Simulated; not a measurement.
# F_i (void) (0) in a 72-atom cell of AlN (P6_3mc)

One charge state (0) of a interstitial in AlN (P6_3mc), run in a cell of 72 host atoms with 1 F put in.

Program: an electronic-structure code. Level of theory: plane-wave PAW DFT, r2SCAN; relaxation and single points of a defect supercell. Results are calculated unless marked as measured.

## (1) Starting point

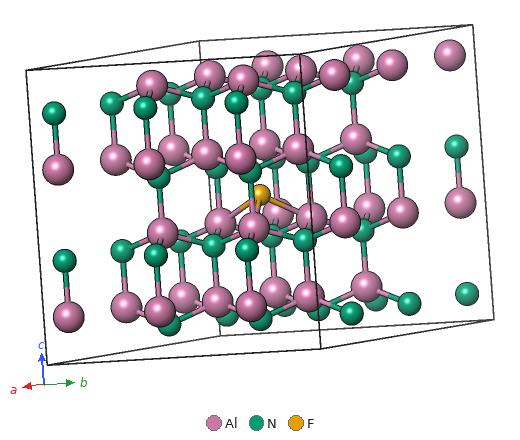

Start, viewed slightly off an axis; aluminium pink, nitrogen teal, fluorine orange. Bonds to atoms that aren't drawn are left out.

The cell holds 73 atoms: 36 Al, 36 N and 1 F. Cell: a = 9.320 Å, b = 9.320 Å, c = 9.956 Å, α = 90.0°, β = 90.0°, γ = 120.0°. It derives from AlN (space group P6_3mc). Nearest the centre at fractional (0.667, 0.667, 0.345): F73 at 0.00 Å, Al65 at 2.03 Å, N67 at 2.03 Å, Al41 at 2.03 Å, N43 at 2.03 Å, N35 at 2.03 Å, Al33 at 2.03 Å, Al66 at 2.36 Å.

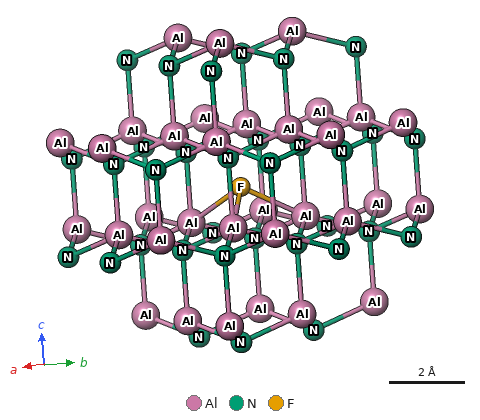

The atoms within 5 Å of the centre.

Structure file:

```xyz
73
Lattice="9.3196 0.0000 0.0000 -4.6598 8.0710 0.0000 0.0000 0.0000 9.9565" Properties=species:S:1:pos:R:3 pbc="T T T"
Al    1.5533    0.8968    2.4852
Al    0.0000    1.7936    4.9743
N     1.5533    0.8968    4.3848
N     0.0000    1.7936    1.8957
Al    1.5533    0.8968    7.4634
Al    0.0000    1.7936    9.9525
N     1.5533    0.8968    9.3631
N     0.0000    1.7936    6.8739
Al    0.0000    3.5871    2.4852
Al   -1.5533    4.4839    4.9743
N     0.0000    3.5871    4.3848
N    -1.5533    4.4839    1.8957
Al    0.0000    3.5871    7.4634
Al   -1.5533    4.4839    9.9525
N     0.0000    3.5871    9.3631
N    -1.5533    4.4839    6.8739
Al   -1.5533    6.2774    2.4852
Al   -3.1065    7.1742    4.9743
N    -1.5533    6.2774    4.3848
N    -3.1065    7.1742    1.8957
Al   -1.5533    6.2774    7.4634
Al   -3.1065    7.1742    9.9525
N    -1.5533    6.2774    9.3631
N    -3.1065    7.1742    6.8739
Al    4.6598    0.8968    2.4852
Al    3.1065    1.7936    4.9743
N     4.6598    0.8968    4.3848
N     3.1065    1.7936    1.8957
Al    4.6598    0.8968    7.4634
Al    3.1065    1.7936    9.9525
N     4.6598    0.8968    9.3631
N     3.1065    1.7936    6.8739
Al    3.1065    3.5871    2.4852
Al    1.5533    4.4839    4.9743
N     3.1065    3.5871    4.3848
N     1.5533    4.4839    1.8957
Al    3.1065    3.5871    7.4634
Al    1.5533    4.4839    9.9525
N     3.1065    3.5871    9.3631
N     1.5533    4.4839    6.8739
Al    1.5533    6.2774    2.4852
Al    0.0000    7.1742    4.9743
N     1.5533    6.2774    4.3848
N     0.0000    7.1742    1.8957
Al    1.5533    6.2774    7.4634
Al    0.0000    7.1742    9.9525
N     1.5533    6.2774    9.3631
N     0.0000    7.1742    6.8739
Al    7.7663    0.8968    2.4852
Al    6.2130    1.7936    4.9743
N     7.7663    0.8968    4.3848
N     6.2130    1.7936    1.8957
Al    7.7663    0.8968    7.4634
Al    6.2130    1.7936    9.9525
N     7.7663    0.8968    9.3631
N     6.2130    1.7936    6.8739
Al    6.2130    3.5871    2.4852
Al    4.6598    4.4839    4.9743
N     6.2130    3.5871    4.3848
N     4.6598    4.4839    1.8957
Al    6.2130    3.5871    7.4634
Al    4.6598    4.4839    9.9525
N     6.2130    3.5871    9.3631
N     4.6598    4.4839    6.8739
Al    4.6598    6.2774    2.4852
Al    3.1065    7.1742    4.9743
N     4.6598    6.2774    4.3848
N     3.1065    7.1742    1.8957
Al    4.6598    6.2774    7.4634
Al    3.1065    7.1742    9.9525
N     4.6598    6.2774    9.3631
N     3.1065    7.1742    6.8739
F     3.1065    5.3807    3.4350
```

Known beforehand: the electronic dielectric constant, (4.49, 4.49, 4.72), and the static one, (8.15, 8.15, 9.65), computed on the host (DFPT, PBEsol, on the r2SCAN cell), and a cell off the functional's own equilibrium shifts the ionic part.

The cell's shortest repeat is 9.3 Å.

The run is spin-polarised, with the moment locked to 1 μB.

## (2) Relaxing the atoms, r2SCAN

Each atom starts 0.05 Å or so off its site in a random direction: a symmetric start keeps its symmetry, and would miss off-centre moves and Jahn–Teller distortions. Forces are taken at one point at (¼, ¼, ¼). The electron count is odd, so at least one spin is unpaired; this run locks the moment at 1 μB.

Input file q0_M1.relax/input.yaml:

```yaml
crystal:
  lattice:
    - [3.10652185, 3.0e-08, 0.0]
    - [-1.55326095, 2.69032682, 0.0]
    - [0.0, 0.0, 4.97823886]
  atoms:
    - { symbol: Al, position: [0.66666667, 0.33333333, 0.49920333] }
    - { symbol: Al, position: [0.33333333, 0.66666667, 0.99920333] }
    - { symbol: "N", position: [0.66666667, 0.33333333, 0.88079667] }
    - { symbol: "N", position: [0.33333333, 0.66666667, 0.38079667] }
  supercell: [3, 3, 2]
  defects:
    - { interstitial: { symbol: F, position: [0.666667, 0.666667, 0.345] } }
basis:
  ecutwfc: 500
  xc_grid: 2
hamiltonian:
  xc: r2scan
  pseudopotentials: { kind: paw, paw: { folder: soft_1 } }
kpoints:
  mp_grid: { grid: [1, 1, 1], shift: [0.25, 0.25, 0.25] }
magnetization:
  spin_polarized: true
  initial_magnetization: 1
  spin_locking: { lock_magnetization: hard }
scf:
  occupations: { method: fixed }
  max_iter: 60
output:
  forces: true
  charged_corrections: { epsilon: [4.49, 4.49, 4.72], static_epsilon: [8.15, 8.15, 9.65] }
relax:
  f_tol: 0.02
  max_steps: 80
  random_displacement: { amplitude: 0.05, seed: 5669 }
checkpoint:
  write: "../q0_M1.relax.run"
  compress: false
  write_wavefunctions: true
  write_every: 100000
```

Launch:

```sh
$ dft run input.yaml --threads 4 --pin off --max-ram 7536MiB --backend cpu --events-out ev --progress --plain --runs-dir out
```

Numbers of over 12 decimals in the logs are rounded to 6 here.

Output:

```text
[... repeated set-up lines and file paths are left out, and long positions are rounded to six places ...]
Warning: This run holds its total moment fixed (magnetization.spin_locking.lock_magnetization: hard) and mixes its density by anderson or broyden (scf.mixing.algorithm, typed or taken by auto). [...]
Engine: dft, aarch64-unknown-linux-gnu
Pseudopotentials: kind: paw
Pseudopotential: Al, paw, valence charge 3, recommended cutoff 500 eV (meta_gga), soft_1/Al.paw
Pseudopotential: N, paw, valence charge 5, recommended cutoff 500 eV (meta_gga), soft_1/N.paw
Pseudopotential: F, paw, valence charge 7, recommended cutoff 500 eV (meta_gga), soft_1/F.paw
Functional definition: r2SCAN
  parameter k0 = 0.174
  parameter k1 = 0.065
  parameter a1 = 4.9479
  exchange = r2scan_x(k0 = k0, k1 = k1, a1 = a1)
  correlation = r2scan_c
Crystal: 73 atoms, lattice volume = 748.907 Å³
Basis set: ecut = 500 eV, 18913 PW (Γ), exchange–correlation on 144×144×150 points (8 copies of the dense FFT grid, shifted against one another)
Bands: 221, of which v1, the nominal top of the filled ones, is band 148 counted from 1 (147 counted from 0)
Symmetry: 1 space group operations
k-points: 1
Non-local potential: Al, projectors of the file, l = 0: 2, l = 1: 2, l = 2: 1
Non-local potential: N, projectors of the file, l = 0: 2, l = 1: 2, l = 2: 1
Non-local potential: F, projectors of the file, l = 0: 2, l = 1: 2, l = 2: 1
PAW form: soft (Blöchl's): semilocal exchange-correlation on the pseudo side does not see the compensation charge
PAW frozen core: Al, regenerated for the run's functional (the file was generated under x = pbe(κ = 0.804, μ = 0.219515), c = pbe(β = 0.066725))
PAW frozen core: N, regenerated for the run's functional (the file was generated under x = pbe(κ = 0.804, μ = 0.219515), c = pbe(β = 0.066725))
PAW frozen core: F, regenerated for the run's functional (the file was generated under x = pbe(κ = 0.804, μ = 0.219515), c = pbe(β = 0.066725))
PAW one-centre angular grid: Al, 302 points (default); XC on 160 Gauss nodes
PAW one-centre angular grid: N, 302 points (default); XC on 160 Gauss nodes
PAW one-centre angular grid: F, 302 points (default); XC on 160 Gauss nodes
Initial density: superposition of atomic densities (chi_scale 0.1, normalization cell, long waves kept (reshape's long-wave potential 0.69 eV rms))
Starting moments: Σ|m| = 1 μB on 73 of 73 sites
Initial wavefunctions: pseudopotential atomic-orbital guess
Functional: x = r2scan, c = r2scan; τ floored in thin density (d = 2e-4 eV/Å³)
SCF iter   1: F=—  HF=-34279.609856 eV  |F-HF|=—  |Δ(HF+E_count)|=         —  Δρ=8.92e-2 (↑8.38e-2 ↓8.92e-2)  dr2=3.06e2  dr2_τ=5.72e0  dr2_m=2.12e-1  M=1.000 μB ∫|m|=1.002 μB  β_m=1.20  ethr=3.10e-3  ⟨swp⟩=4.0  Hψ=1450  notcnv=0  defer=134
preconditioner: auto → Resta (q_TF=auto, 2.336 Å⁻¹)  ε∞=3.4  [insulator: Δε(μ)=0.079 eV  Ē_g=15.188 eV  n_scr=162 (ndim 8)  ℏωp=23.3 eV  f_vac=0.000  ε∞_Penn≈3.4]
spin=Collinear: Resta preconditioning applied to the charge; magnetization (m = ρ↑ − ρ↓) channel mixes plain (no charge-response kernel on spin).
SCF iter   2: F=—  HF=-34232.951864 eV  |F-HF|=—  |Δ(HF+E_count)|=    4.67e1  Δρ=3.99e-2 (↑3.91e-2 ↓3.99e-2)  dr2=4.96e1  dr2_τ=8.74e-1  dr2_m=3.38e-1  M=1.000 μB ∫|m|=1.070 μB  β_m=1.20  ethr=3.10e-3  ⟨swp⟩=4.0  Hψ=1296  notcnv=0  defer=141  κ⁻¹=1.0e0(r=1)
SCF iter   3: F=—  HF=-34227.821437 eV  |F-HF|=—  |Δ(HF+E_count)|=    5.13e0  Δρ=2.31e-2 (↑2.31e-2 ↓2.25e-2)  dr2=1.50e1  dr2_τ=1.28e-1  dr2_m=3.41e-2  M=1.000 μB ∫|m|=1.160 μB  β_m=1.20  ethr=3.10e-3  ⟨swp⟩=2.0  Hψ=763  notcnv=0  defer=138  κ⁻¹=6.4e-2(r=2)
SCF iter   4: F=—  HF=-34228.219949 eV  |F-HF|=—  |Δ(HF+E_count)|=   3.99e-1  Δρ=1.34e-2 (↑1.32e-2 ↓1.34e-2)  dr2=2.89e0  dr2_τ=4.34e-2  dr2_m=3.62e-2  M=1.000 μB ∫|m|=1.172 μB  β_m=1.20  ethr=3.10e-3  ⟨swp⟩=2.5  Hψ=772  notcnv=0  defer=137  κ⁻¹=5.1e-3(r=3)
SCF iter   5: F=—  HF=-34228.469787 eV  |F-HF|=—  |Δ(HF+E_count)|=   2.50e-1  Δρ=8.99e-3 (↑7.84e-3 ↓8.99e-3)  dr2=1.17e0  dr2_τ=1.61e-2  dr2_m=2.58e-2  M=1.000 μB ∫|m|=1.155 μB  β_m=1.20  ethr=9.79e-4  ⟨swp⟩=3.0  Hψ=573  notcnv=0  defer=142  κ⁻¹=1.7e-3(r=4)
SCF iter   6: F=—  HF=-34228.445400 eV  |F-HF|=—  |Δ(HF+E_count)|=   2.44e-2  Δρ=4.06e-3 (↑4.06e-3 ↓3.50e-3)  dr2=1.74e-1  dr2_τ=7.24e-3  dr2_m=3.04e-2  M=1.000 μB ∫|m|=1.151 μB  β_m=1.20  ethr=3.96e-4  ⟨swp⟩=2.5  Hψ=759  notcnv=0  defer=142  κ⁻¹=1.3e-3(r=5)
SCF iter   7: F=—  HF=-34228.540068 eV  |F-HF|=—  |Δ(HF+E_count)|=   9.47e-2  Δρ=4.59e-3 (↑1.56e-3 ↓4.59e-3)  dr2=2.03e-1  dr2_τ=4.98e-3  dr2_m=4.13e-2  M=1.000 μB ∫|m|=1.159 μB  β_m=1.20  ethr=5.91e-5  ⟨swp⟩=3.0  Hψ=609  notcnv=0  defer=143  κ⁻¹=2.4e-4(r=6)
SCF iter   8: F=—  HF=-34228.542309 eV  |F-HF|=—  |Δ(HF+E_count)|=   2.24e-3  Δρ=1.80e-3 (↑9.53e-4 ↓1.80e-3)  dr2=4.00e-2  dr2_τ=7.28e-4  dr2_m=5.42e-3  M=1.000 μB ∫|m|=1.144 μB  β_m=1.20  ethr=5.91e-5  ⟨swp⟩=3.0  Hψ=609  notcnv=0  defer=143  κ⁻¹=6.8e-5(r=7)
SCF iter   9: F=—  HF=-34228.543868 eV  |F-HF|=—  |Δ(HF+E_count)|=   1.56e-3  Δρ=7.05e-4 (↑5.07e-4 ↓7.05e-4)  dr2=6.98e-3  dr2_τ=1.36e-4  dr2_m=5.91e-4  M=1.000 μB ∫|m|=1.145 μB  β_m=1.20  ethr=1.36e-5  ⟨swp⟩=3.0  Hψ=610  notcnv=0  defer=143  κ⁻¹=9.5e-6(r=8)
SCF iter  10: F=—  HF=-34228.543867 eV  |F-HF|=—  |Δ(HF+E_count)|=   3.81e-7  Δρ=4.27e-4 (↑3.03e-4 ↓4.27e-4)  dr2=2.20e-3  dr2_τ=5.09e-5  dr2_m=2.01e-4  M=1.000 μB ∫|m|=1.146 μB  β_m=1.20  ethr=2.37e-6  ⟨swp⟩=2.0  Hψ=741  notcnv=0  defer=143  κ⁻¹=5.2e-5(r=8)
SCF iter  11: F=—  HF=-34228.544147 eV  |F-HF|=—  |Δ(HF+E_count)|=   2.79e-4  Δρ=2.05e-4 (↑1.89e-4 ↓2.05e-4)  dr2=6.61e-4  dr2_τ=1.05e-5  dr2_m=8.10e-6  M=1.000 μB ∫|m|=1.146 μB  β_m=1.20  ethr=7.47e-7  ⟨swp⟩=2.0  Hψ=679  notcnv=0  defer=143  κ⁻¹=2.3e-5(r=8)
SCF iter  12: F=—  HF=-34228.544259 eV  |F-HF|=—  |Δ(HF+E_count)|=   1.12e-4  Δρ=8.92e-5 (↑8.28e-5 ↓8.92e-5)  dr2=1.15e-4  dr2_τ=2.97e-6  dr2_m=8.32e-6  M=1.000 μB ∫|m|=1.145 μB  β_m=1.20  ethr=2.24e-7  ⟨swp⟩=2.5  Hψ=603  notcnv=0  defer=143  κ⁻¹=9.5e-5(r=8)
SCF iter  13: F=—  HF=-34228.544302 eV  |F-HF|=—  |Δ(HF+E_count)|=   4.27e-5  Δρ=4.66e-5 (↑3.03e-5 ↓4.66e-5)  dr2=3.28e-5  dr2_τ=4.88e-7  dr2_m=2.41e-6  M=1.000 μB ∫|m|=1.145 μB  β_m=1.20  ethr=3.90e-8  ⟨swp⟩=2.5  Hψ=602  notcnv=0  defer=143  κ⁻¹=1.7e-5(r=8)
SCF iter  14: F=—  HF=-34228.544304 eV  |F-HF|=—  |Δ(HF+E_count)|=   2.17e-6  Δρ=1.82e-5 (↑1.82e-5 ↓1.79e-5)  dr2=6.82e-6  dr2_τ=1.17e-7  dr2_m=1.54e-7  M=1.000 μB ∫|m|=1.145 μB  β_m=1.20  ethr=3.39e-9  ⟨swp⟩=3.0  Hψ=1040  notcnv=0  κ⁻¹=1.3e-5(r=8)
[...]
SCF iter   3: F=—  HF=-34231.781874 eV  |F-HF|=—  |Δ(HF+E_count)|=   8.64e-5  Δρ=2.93e-4 (↑1.60e-4 ↓2.93e-4)  dr2=7.74e-4  dr2_τ=3.65e-5  dr2_m=2.13e-4  M=1.000 μB ∫|m|=1.160 μB  β_m=1.20  ethr=9.14e-7  ⟨swp⟩=2.0  Hψ=536  notcnv=0  defer=130  κ⁻¹=1.1e-1(r=2)
SCF iter   4: F=—  HF=-34231.782001 eV  |F-HF|=—  |Δ(HF+E_count)|=   1.28e-4  Δρ=6.66e-5 (↑6.65e-5 ↓6.66e-5)  dr2=9.44e-5  dr2_τ=7.52e-7  dr2_m=1.13e-6  M=1.000 μB ∫|m|=1.160 μB  β_m=1.20  ethr=2.62e-7  ⟨swp⟩=2.0  Hψ=607  notcnv=0  defer=130  κ⁻¹=7.6e-3(r=3)
SCF iter   5: F=—  HF=-34231.781477 eV  |F-HF|=—  |Δ(HF+E_count)|=   5.25e-4  Δρ=5.72e-5 (↑3.03e-5 ↓5.72e-5)  dr2=4.64e-5  dr2_τ=6.47e-7  dr2_m=4.13e-6  M=1.000 μB ∫|m|=1.160 μB  β_m=1.20  ethr=3.20e-8  ⟨swp⟩=2.0  Hψ=604  notcnv=0  defer=130  κ⁻¹=1.8e-3(r=4)
SCF iter   6: F=—  HF=-34231.781475 eV  |F-HF|=—  |Δ(HF+E_count)|=   1.91e-6  Δρ=1.82e-5 (↑1.54e-5 ↓1.82e-5)  dr2=7.36e-6  dr2_τ=7.84e-8  dr2_m=1.77e-7  M=1.000 μB ∫|m|=1.160 μB  β_m=1.20  ethr=1.57e-8  ⟨swp⟩=2.0  Hψ=533  notcnv=0  defer=130  κ⁻¹=4.5e-4(r=5)
SCF iter   7: F=—  HF=-34231.781475 eV  |F-HF|=—  |Δ(HF+E_count)|=   7.35e-8  Δρ=1.18e-5 (↑6.72e-6 ↓1.18e-5)  dr2=1.65e-6  dr2_τ=3.88e-8  dr2_m=2.16e-7  M=1.000 μB ∫|m|=1.160 μB  β_m=1.20  ethr=2.50e-9  ⟨swp⟩=2.0  Hψ=533  notcnv=0  defer=130  κ⁻¹=6.2e-5(r=6)
SCF iter   8: F=—  HF=-34231.781475 eV  |F-HF|=—  |Δ(HF+E_count)|=   1.43e-7  Δρ=5.87e-6 (↑4.50e-6 ↓5.87e-6)  dr2=4.72e-7  dr2_τ=5.36e-9  dr2_m=1.42e-8  M=1.000 μB ∫|m|=1.160 μB  β_m=1.20  ethr=5.59e-10  ⟨swp⟩=2.5  Hψ=615  notcnv=0  defer=130  κ⁻¹=1.8e-5(r=7)
SCF iter   9: F=—  HF=-34231.781475 eV  |F-HF|=—  |Δ(HF+E_count)|=   1.21e-7  Δρ=3.70e-6 (↑2.08e-6 ↓3.70e-6)  dr2=1.45e-7  dr2_τ=2.67e-9  dr2_m=1.33e-8  M=1.000 μB ∫|m|=1.160 μB  β_m=1.20  ethr=1.60e-10  ⟨swp⟩=2.0  Hψ=563  notcnv=0  defer=130  κ⁻¹=5.1e-6(r=8)
SCF iter  10: F=—  HF=-34231.781475 eV  |F-HF|=—  |Δ(HF+E_count)|=   3.50e-8  Δρ=8.16e-7 (↑7.37e-7 ↓8.16e-7)  dr2=9.68e-9  dr2_τ=2.01e-10  dr2_m=3.64e-10  M=1.000 μB ∫|m|=1.160 μB  β_m=1.20  ethr=3.39e-11  ⟨swp⟩=3.0  Hψ=1003  notcnv=0  κ⁻¹=1.5e-6(r=8)
SCF iter  11: F=-34231.781475 eV  HF=-34231.781475 eV  |F-HF|=1.01e-9  |Δ(HF+E_count)|=   5.35e-9  Δρ=3.65e-7 (↑3.34e-7 ↓3.65e-7)  dr2=1.99e-9  dr2_τ=3.32e-11  dr2_m=5.92e-11  M=1.000 μB ∫|m|=1.160 μB  ethr=3.28e-12  ⟨swp⟩=2.0  Hψ=745  notcnv=0
SCF 11 converged in 11 iterations: F = -34231.781475 eV  dr2 = 1.99e-9
relax step  11: F+E_penalty+E_count = -34231.78147508 eV  Δ(F+E_penalty+E_count) = -2.067e-4 eV  max|allowed force component| = 8.778e-3 eV/Å  Δτ_max = 0.0036 Å  (11 SCF iters, accepted)
NSCF: frozen V_eff on 1 k-points
the band table was solved once a step of the walk had ended and its energy, with any forces and stress, was formed, with the checks that follow a solve (2368 applications of the Hamiltonian). They found nothing against the state; [...]
iter 1 solved again at ethr=1.00e-12 eV; its pass at ethr=3.10e-3 eV (dr2=1.99e-9 eV) is discarded
SCF iter   1: F=—  HF=-34231.781475 eV  |F-HF|=—  |Δ(HF+E_count)|=         —  Δρ=3.64e-7 (↑3.33e-7 ↓3.64e-7)  dr2=1.99e-9  dr2_τ=3.32e-11  dr2_m=5.82e-11  M=1.000 μB ∫|m|=1.160 μB  β_m=1.20  ethr=1.00e-12  ⟨swp⟩=3.0  Hψ=1634  notcnv=0
SCF iter   2: F=-34231.781475 eV  HF=-34231.781475 eV  |F-HF|=5.82e-10  |Δ(HF+E_count)|=  6.26e-10  Δρ=2.59e-7 (↑2.50e-7 ↓2.59e-7)  dr2=1.17e-9  dr2_τ=1.36e-11  dr2_m=4.38e-12  M=1.000 μB ∫|m|=1.160 μB  ethr=1.00e-12  ⟨swp⟩=2.0  Hψ=664  notcnv=0
SCF 12 converged in 2 iterations: F = -34231.781475 eV  dr2 = 1.17e-9
NSCF: frozen V_eff on 1 k-points
the band table was solved once a step of the walk had ended and its energy, with any forces and stress, was formed, with the checks that follow a solve (1590 applications of the Hamiltonian). They found nothing against the state; [...]
SCF converged after 2 iterations
Stability not checked: this state was not tested for a lower state beside it, because the mixer in use, unlike msr1, does not test its closes by its own steps (another_mixer; see scf.mixing.algorithm and scf.lower_state_search)
Magnetization: 1.0000 μB (148.0000 up, 147.0000 down)
Absolute magnetization: 1.1635 μB (∫|ρ↑−ρ↓|, with the PAW one-centre terms)
Spin contamination: 0.0016 ħ² per cell (⟨S²⟩ above its minimum at these occupations)
Per-site moments (μB) at R_I (Å): [(-7.431508590448666e-5, 0.778084), (-8.519171401260285e-5, 0.775786), (0.00379036, 0.773925), [... 70 left out ...]
Free energy (F): -34231.781475 eV
Harris-Foulkes:  -34231.781475 eV  (|F-HF|=5.82e-10)
Internal energy: -34231.781475 eV  (E = F + TS)
E sigma→0 (E₀):  -34231.781475 eV
Fermi energy:    6.820118 (↑ 6.796033, ↓ 6.820118) eV
--- Per-component energies (eV) ---
  E_band       = 405.407258
  E_kinetic    = 5892.058956
  E_local      = -8375.701909  (includes V_loc(G=0)·N_el)
  E_nonlocal   = 1660.219817
  E_hartree    = 3159.623428
  E_xc         = -3546.554986
  E_vxc        = -4360.654653  (∫ρ·V_xc dr)
  E_paw        = -21988.471361  (= ΣΔE_a)
  E_vpaw       = -964.228369  (= ΣTr[D̂ρ^β])
  E_aug_tail   = 0.000751  (compensation charges beyond the density's cutoff)
  E_vtau       = 234.465665  (kinetic-family band-sum trace: ∫τ·v_τ [+ j·A + Jᵃ·Aᵃ] dr)
  E_ewald      = -11029.696555
  E_core_change = -3.259616  (= ΣΔE_core)
  E_smearing   = -0.000000  (= −TS)
  E_closure    = 0.000000  (closes the sum)
  Σ components = -34231.781475   (vs F -34231.781475, Δ=0.00e0)
--- Forces (eV/Å), atoms counted from 1 ---
  atom   1  Al     0.00316940    -0.00064092     0.00303994
  atom   2  Al     0.00351752    -0.00147526     0.00100114
  [... 30 atoms left out ...]
  atom  33  Al    -0.00360420    -0.00196093     0.00509221
  [... 1 atom left out ...]
  atom  35  N      0.00316054    -0.00224489    -0.00469751
  [... 5 atoms left out ...]
  atom  41  Al    -0.00493699    -0.00623651     0.00634472
  [... 1 atom left out ...]
  atom  43  N     -0.00310137     0.00387193     0.00070521
  [... 16 atoms left out ...]
  atom  60  N     -0.00367852     0.00018668     0.00264540
  [... 4 atoms left out ...]
  atom  65  Al     0.00823754    -0.00042567     0.00756942
  atom  66  Al    -0.00021285    -0.00794192    -0.00204281
  atom  67  N      0.00249242     0.00115801    -0.00428321
  atom  68  N     -0.00312611    -0.00003411    -0.00131655
  [... 4 atoms left out ...]
  atom  73  F      0.00833467     0.00590095    -0.00686409
  max |Σ_I F_I| component: 5.98e-2 eV/Å
--- Band table (eV) ---
  k-point 0 ↑: bands = ["-19.0480", "-8.6725", "-8.3777", "-8.3413", [... 213 left out ...] "18.0031", "18.0727", "18.5896", "18.6398"]
  k-point 0 ↓: bands = ["-18.8949", "-8.6470", "-8.3536", "-8.3070", [... 213 left out ...] "18.0195", "18.0930", "18.6019", "18.6548"]
--- Relaxed structure (11 steps of the walk, 11 accepted, 0 SCFs on fresh bases) ---
  F+E_penalty+E_count = -34231.78147508 eV   max|allowed force component| = 8.778e-3 eV/Å
  atoms:
    - { symbol: Al, position: [0.222477, 0.111623, 0.249770] }
    - { symbol: Al, position: [0.111646, 0.222408, 0.499138] }
    [... 30 atoms left out ...]
    - { symbol: Al, position: [0.558129, 0.449863, 0.248365] }
    [... 1 atom left out ...]
    - { symbol: N, position: [0.551917, 0.438193, 0.448114] }
    [... 5 atoms left out ...]
    - { symbol: Al, position: [0.557087, 0.775627, 0.249045] }
    [... 1 atom left out ...]
    - { symbol: N, position: [0.551772, 0.782574, 0.448014] }
    [... 16 atoms left out ...]
    - { symbol: N, position: [0.784612, 0.549648, 0.182041] }
    [... 4 atoms left out ...]
    - { symbol: Al, position: [0.884906, 0.775373, 0.248916] }
    - { symbol: Al, position: [0.778238, 0.889986, 0.501468] }
    - { symbol: N, position: [0.896846, 0.782395, 0.448299] }
    - { symbol: N, position: [0.785195, 0.901955, 0.181991] }
    [... 4 atoms left out ...]
    - { symbol: F, position: [0.666906, 0.667719, 0.309919] }
```

Run time: 5.6 min. Hardware: 4 threads of Arm Neoverse V2, shared host; peak memory 2.7 GiB.

(Part 1 of 2 ends here.)

[Logs are printed without paths, hosts, clocks, repeated set-up lines and the standing remarks that a program may print on its own settings, such as how far it seeks lower states.]

[Hosts, paths, dates, database ids (printed as entryN), source tags and the programs' standing remarks are cut or masked in the printed files.]

[A defect's name tells the site on which it was built; relaxed atoms can leave that site.]

[For some hosts the program warned that the k-mesh of the response run may be too coarse for force constants and the static dielectric constant; such warnings are not shown here.]
